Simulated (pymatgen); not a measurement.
# Powder pattern of CeCo₂P₂

CeCo₂P₂ is tetragonal, space group I4/mmm (No. 139). This is a computed pattern, not a measured one: kinematic neutron intensities for neutrons of 1.494 Å from 10° to 80°, with the atoms at rest, nuclear scattering alone. Only the 25 strongest lines are included.

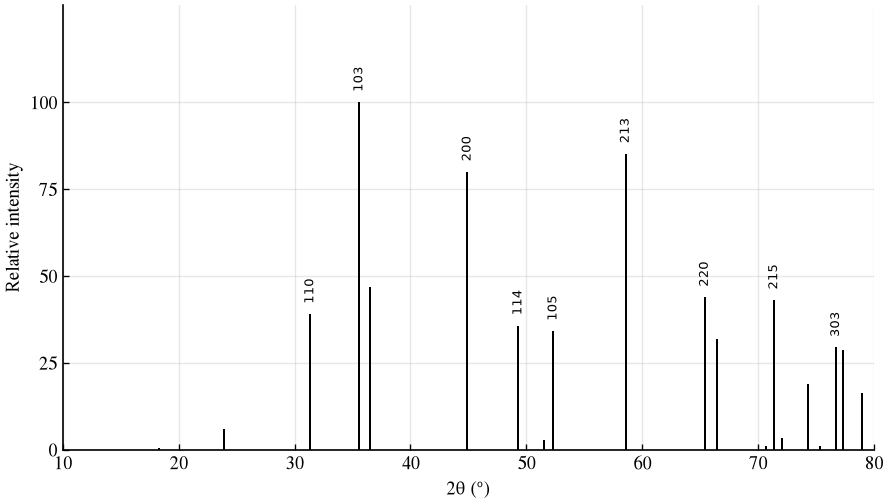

**(200) stands at 44.91° and (008) at 78.96°. What are a and c of this tetragonal cell?** (200) gives a = d√(h² + k²) = 1.956 × 2.000 = 3.91 Å; (008) gives c = 8d = 8 × 1.175 = 9.40 Å.

**What d belongs to the highest line, at 2θ = 35.57°?** d = λ / (2 sin θ) = 1.4940 / (2 × sin 17.785°) = 2.446 Å; the planes are (103).

**Where would the line at 76.71° stand with neutrons of 1.8 Å?** The spacing stays at 1.204 Å, so sin θ = 1.8 / (2 × 1.204) = 0.7475 and 2θ = 96.8°.

The run (pymatgen, neutron powder pattern, CeCo2P2) took 1.2 s on 1 thread of Arm Neoverse V2, shared host.
